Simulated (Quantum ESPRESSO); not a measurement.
## MnS (Browneite): which magnetic order is lowest

Wanted: the moments of MnS (Browneite) and the energy of each order that was tried.

Calculated with Quantum ESPRESSO 7.5; PBE; plane waves with GBRV 1.5 PBE potentials, no spin-orbit coupling.

### Step 1. The starting structure

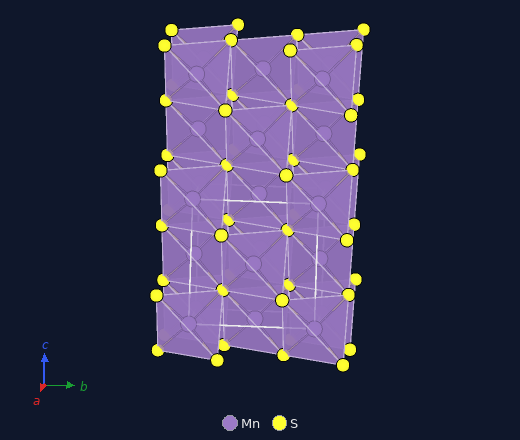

The starting structure, seen slightly off an axis (manganese light purple, sulfur yellow). 1×1×2 cells are drawn. This picture shows the conventional cell, with its axes. Some periodic images of atoms are drawn too.

As a file:

```
Mn S
1.0
     0.00000    2.80000    2.80000
     2.80000    0.00000    2.80000
     2.80000    2.80000    0.00000
Mn S
1 1
Direct
  0.00000 0.00000 0.00000
  0.25000 0.25000 0.25000
```

The cell comes from the Crystallography Open Database.

### Step 2. Start 1: ferro +

The signs are those of the starting moments on the seeded atoms, the atoms that are given a moment.

ASE passes magmoms on as starting_magnetization. pw.x reads values of 1 or more as Bohr magnetons; where all are smaller, it reads them as fractions of the valence charge.

File pw.py:

```python
from ase import Atoms
from ase.calculators.espresso import Espresso, EspressoProfile

atoms = Atoms(['Mn', 'S'],
    cell=[[0.0, 2.8, 2.8],
         [2.8, 0.0, 2.8],
         [2.8, 2.8, 0.0]],
    scaled_positions=[[0.0, 0.0, 0.0],
         [0.25, 0.25, 0.25]],
    pbc=True,
    magmoms=[4.5, 0.0])
input_data = {
    'control': {'calculation': 'scf', 'prefix': 'pwscf', 'outdir': './tmp', 'disk_io': 'nowf'},
    'system': {'ecutwfc': 40.0, 'ecutrho': 280.0, 'nbnd': 19, 'occupations': 'smearing', 'smearing': 'fd', 'degauss': 0.00734986, 'nspin': 2},
    'electrons': {'conv_thr': 4e-09, 'electron_maxstep': 150, 'mixing_beta': 0.3},
}
atoms.calc = Espresso(
    profile=EspressoProfile(command='mpirun -n 2 pw.x -nk 2', pseudo_dir='pseudo'),
    pseudopotentials={'Mn': 'mn_pbe_v1.5.uspp.F.UPF', 'S': 's_pbe_v1.4.uspp.F.UPF'},
    input_data=input_data,
    kpts=(6, 6, 6),
    koffset=(0, 0, 0))
atoms.get_potential_energy()
energy = atoms.calc.results['free_energy']
print(f'free energy: {energy:.6f} eV')
print('site moments (muB):', atoms.get_magnetic_moments().round(3))
```

File espresso.pwi:

```
&CONTROL
   calculation      = 'scf'
   outdir           = './tmp'
   prefix           = 'pwscf'
   disk_io          = 'nowf'
   pseudo_dir       = 'pseudo'
/
&SYSTEM
   nbnd             = 19
   ecutwfc          = 40.0
   ecutrho          = 280.0
   occupations      = 'smearing'
   degauss          = 0.00734986
   smearing         = 'fd'
   nspin            = 2
   starting_magnetization(1) = 4.5
   starting_magnetization(2) = 0.0
   ntyp             = 2
   nat              = 2
   ibrav            = 0
/
&ELECTRONS
   electron_maxstep = 150
   conv_thr         = 4e-09
   mixing_beta      = 0.3
/
&IONS
/
&CELL
/
&FCP
/
&RISM
/
ATOMIC_SPECIES
Mn  54.938044 mn_pbe_v1.5.uspp.F.UPF
S  32.06 s_pbe_v1.4.uspp.F.UPF

K_POINTS automatic
6 6 6  0 0 0

CELL_PARAMETERS angstrom
0.00000000000000 2.80000000000000 2.80000000000000
2.80000000000000 0.00000000000000 2.80000000000000
2.80000000000000 2.80000000000000 0.00000000000000

ATOMIC_POSITIONS angstrom
Mn  0.0000000000 0.0000000000 0.0000000000  
S  1.4000000000 1.4000000000 1.4000000000
```

On the command line:

```sh
$ OMP_NUM_THREADS=1 python3 pw.py > pw.log
```

What it wrote:

```text
free energy: -3202.520849 eV
site moments (muB): [4.136 0.112]

--- espresso.pwo ---
Program PWSCF v.7.5 starts

Warning: card &CELL ignored
Warning: card &FCP ignored
Warning: card &RISM ignored

     Message from routine setup:
     using ibrav=0 with symmetry is DISCOURAGED, use correct ibrav instead

     K-points division:     npool     =       2
     Subspace diagonalization in iterative solution of the eigenvalue problem:

     G-vector sticks info
     --------------------
     sticks:   dense  smooth     PW     G-vecs:    dense   smooth      PW
     Sum        1069     613    199                23409    10081    1807

     Using Slab Decomposition

     bravais-lattice index     =            0
     lattice parameter (alat)  =       7.4829  a.u.
     unit-cell volume          =     296.2789 (a.u.)^3
     number of atoms/cell      =            2
     number of atomic types    =            2
     number of electrons       =        21.00
     number of Kohn-Sham states=           19
     kinetic-energy cutoff     =      40.0000  Ry
     charge density cutoff     =     280.0000  Ry
     scf convergence threshold =      4.0E-09
     mixing beta               =       0.3000
     number of iterations used =            8  plain     mixing
     Exchange-correlation=  SLA  PW   PBX  PBC
                           (   1   4   3   4   0   0   0)

     celldm(1)=   7.482934  celldm(2)=   0.000000  celldm(3)=   0.000000
     celldm(4)=   0.000000  celldm(5)=   0.000000  celldm(6)=   0.000000

     crystal axes: (cart. coord. in units of alat)
               a(1) = (   0.000000   0.707107   0.707107 )
               a(2) = (   0.707107   0.000000   0.707107 )
               a(3) = (   0.707107   0.707107   0.000000 )

     reciprocal axes: (cart. coord. in units 2 pi/alat)
               b(1) = ( -0.707107  0.707107  0.707107 )
               b(2) = (  0.707107 -0.707107  0.707107 )
               b(3) = (  0.707107  0.707107 -0.707107 )

     PseudoPot. # 1 for Mn read from file:
     mn_pbe_v1.5.uspp.F.UPF
     Pseudo is Ultrasoft + core correction, Zval = 15.0
     Generated by new atomic code, or converted to UPF format
     Using radial grid of  859 points,  6 beta functions with:
                l(1) =   0
                l(2) =   0
                l(3) =   1
                l(4) =   1
                l(5) =   2
                l(6) =   2
     Q(r) pseudized with  8 coefficients,  rinner =    0.950   0.950   0.950
                                                       0.950   0.950

     PseudoPot. # 2 for S  read from file:
     s_pbe_v1.4.uspp.F.UPF
     Pseudo is Ultrasoft + core correction, Zval =  6.0
     Generated by new atomic code, or converted to UPF format
     Using radial grid of  907 points,  6 beta functions with:
                l(1) =   0
                l(2) =   0
                l(3) =   1
                l(4) =   1
                l(5) =   2
                l(6) =   2
     Q(r) pseudized with  8 coefficients,  rinner =    1.300   1.300   1.300
                                                       1.300   1.300

     atomic species   valence    mass     pseudopotential
     Mn               15.00    54.93804     Mn( 1.00)
     S                 6.00    32.06000     S ( 1.00)

     Starting magnetic structure
     atomic species   magnetization
     Mn              0.300
     S               0.000

     24 Sym. Ops. (no inversion) found

   Cartesian axes

     site n.     atom                  positions (alat units)
         1        Mn     tau(   1) = (   0.0000000   0.0000000   0.0000000  )
         2        S      tau(   2) = (   0.3535534   0.3535534   0.3535534  )

     number of k points=    16  Fermi-Dirac smearing, width (Ry)=  0.0073
                       cart. coord. in units 2pi/alat
        k(    1) = (   0.0000000   0.0000000   0.0000000), wk =   0.0046296
        k(    2) = (   0.1178511   0.1178511  -0.1178511), wk =   0.0370370
        k(    3) = (   0.2357023   0.2357023  -0.2357023), wk =   0.0370370
        k(    4) = (  -0.3535534  -0.3535534   0.3535534), wk =   0.0185185
        k(    5) = (   0.2357023   0.0000000  -0.0000000), wk =   0.0277778
        [... 11 further k-points ...]

     Dense  grid:    23409 G-vectors     FFT dimensions: (  40,  40,  40)

     Smooth grid:    10081 G-vectors     FFT dimensions: (  32,  32,  32)

     Check: negative core charge=   -0.000032
     Generating pointlists ...
     new r_m :   0.2526 (alat units)  1.8902 (a.u.) for type    1
     new r_m :   0.2526 (alat units)  1.8902 (a.u.) for type    2

     Initial potential from superposition of free atoms

     starting charge      20.4999, renormalised to      21.0000
     Starting wfcs are   17 randomized atomic wfcs +    2 random wfcs

     Self-consistent Calculation

     iteration #  1     ecut=    40.00 Ry     beta= 0.30
     Davidson diagonalization with overlap
     ethr =  1.00E-02,  avg # of iterations =  6.1

     total energy              =    -235.18705984 Ry
     estimated scf accuracy    <       0.74456234 Ry

     total magnetization       =     4.53 Bohr mag/cell
     absolute magnetization    =     4.53 Bohr mag/cell

     iteration #  2     ecut=    40.00 Ry     beta= 0.30
     Davidson diagonalization with overlap
     ethr =  3.55E-03,  avg # of iterations =  1.8

     total energy              =    -235.36657450 Ry
     estimated scf accuracy    <       0.05528935 Ry

     total magnetization       =     4.71 Bohr mag/cell
     absolute magnetization    =     4.71 Bohr mag/cell

     iteration #  3     ecut=    40.00 Ry     beta= 0.30
     Davidson diagonalization with overlap
     ethr =  2.63E-04,  avg # of iterations =  2.8

     negative rho (up, down):  0.000E+00 1.659E-04

     total energy              =    -235.37915734 Ry
     estimated scf accuracy    <       0.01017173 Ry

     total magnetization       =     4.80 Bohr mag/cell
     absolute magnetization    =     4.80 Bohr mag/cell

     [... further iterations left out ...]

     iteration #  7     ecut=    40.00 Ry     beta= 0.30
     Davidson diagonalization with overlap
     ethr =  4.62E-08,  avg # of iterations =  2.8

     negative rho (up, down):  0.000E+00 4.709E-04

     total energy              =    -235.38095870 Ry
     estimated scf accuracy    <       0.00000534 Ry

     total magnetization       =     4.86 Bohr mag/cell
     absolute magnetization    =     4.86 Bohr mag/cell

     iteration #  8     ecut=    40.00 Ry     beta= 0.30
     Davidson diagonalization with overlap
     ethr =  2.54E-08,  avg # of iterations =  2.0

     negative rho (up, down):  0.000E+00 4.711E-04

     total energy              =    -235.38096120 Ry
     estimated scf accuracy    <       0.00000019 Ry

     total magnetization       =     4.87 Bohr mag/cell
     absolute magnetization    =     4.87 Bohr mag/cell

     iteration #  9     ecut=    40.00 Ry     beta= 0.30
     Davidson diagonalization with overlap
     ethr =  9.00E-10,  avg # of iterations =  2.7

     negative rho (up, down):  0.000E+00 4.712E-04

     total energy              =    -235.38096140 Ry
     estimated scf accuracy    <       0.00000023 Ry

     total magnetization       =     4.87 Bohr mag/cell
     absolute magnetization    =     4.87 Bohr mag/cell

     iteration # 10     ecut=    40.00 Ry     beta= 0.30
     Davidson diagonalization with overlap
     ethr =  9.00E-10,  avg # of iterations =  2.0

     negative rho (up, down):  0.000E+00 4.711E-04

     Magnetic moment per site  (integrated on atomic sphere of radius R)
     atom   1 (R=0.253)  charge= 12.9428  magn=  4.1355
     atom   2 (R=0.253)  charge=  4.2147  magn=  0.1122

     End of self-consistent calculation

     [... lines left out ...]
     the Fermi energy is     7.4284 ev

!    total energy              =    -235.38096153 Ry
     estimated scf accuracy    <          2.9E-09 Ry
     smearing contrib. (-TS)   =      -0.00193877 Ry
     internal energy E=F+TS    =    -235.37902276 Ry

     The total energy is F=E-TS. E is the sum of the following terms:
     one-electron contribution =    -157.98839293 Ry
     hartree contribution      =      84.50259394 Ry
     xc contribution           =     -35.17441946 Ry
     ewald contribution        =    -126.71880431 Ry

     total magnetization       =     4.87 Bohr mag/cell
     absolute magnetization    =     4.87 Bohr mag/cell

     convergence has been achieved in  10 iterations

=------------------------------------------------------------------------------=
   JOB DONE.
=------------------------------------------------------------------------------=
```

Elapsed: 16 s, on 2 MPI ranks of Intel Xeon Platinum 8175M at 2.50GHz (Skylake/Cascade Lake), shared host; peak memory 0.3 GiB; 30 s of CPU time.

Spin moment in the atom's sphere by atom:

```csv
atom,spin moment in the atom's sphere (μB)
Mn1,4.14
S2,0.11
```

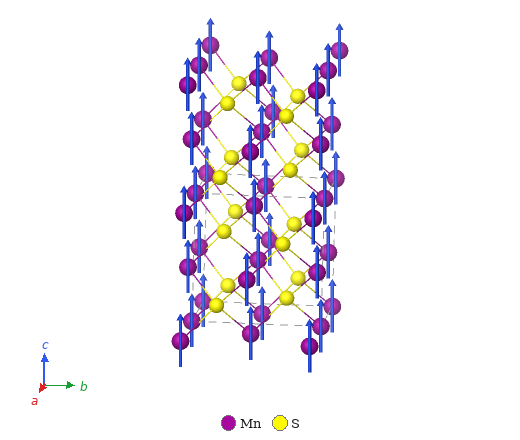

Spin moment in the atom's sphere as arrows, the longest 4.14 μB. Up and down stand for the sign. Arrows give size and sign along the axis of quantisation, drawn up and down the page. Bonds to atoms that aren't drawn are left out. 2×1×2 conventional cells are drawn. Some periodic images of atoms are drawn too.

Read from the output:

```
smearing term TS       : 0.02638 eV
magnetization          : 4.867 μB
absolute magnetization : 4.867 μB
final state            : ferromagnetic
```

(Continued in part 2 of 2.)

[Logs and program files are shortened in this print: banners, set-up blocks, solver, clock and traceback lines can be left out without a mark of their own.]

[Logs are printed without paths, hosts, clocks, repeated set-up lines and the standing remarks that a program may print on its own settings, such as how far it seeks lower states.]

[Hosts, paths, dates, database ids (printed as entryN), source tags and the programs' standing remarks are cut or masked in the printed files.]

[Where a cell is said to come from a database of computed structures, the database is the Materials Project.]
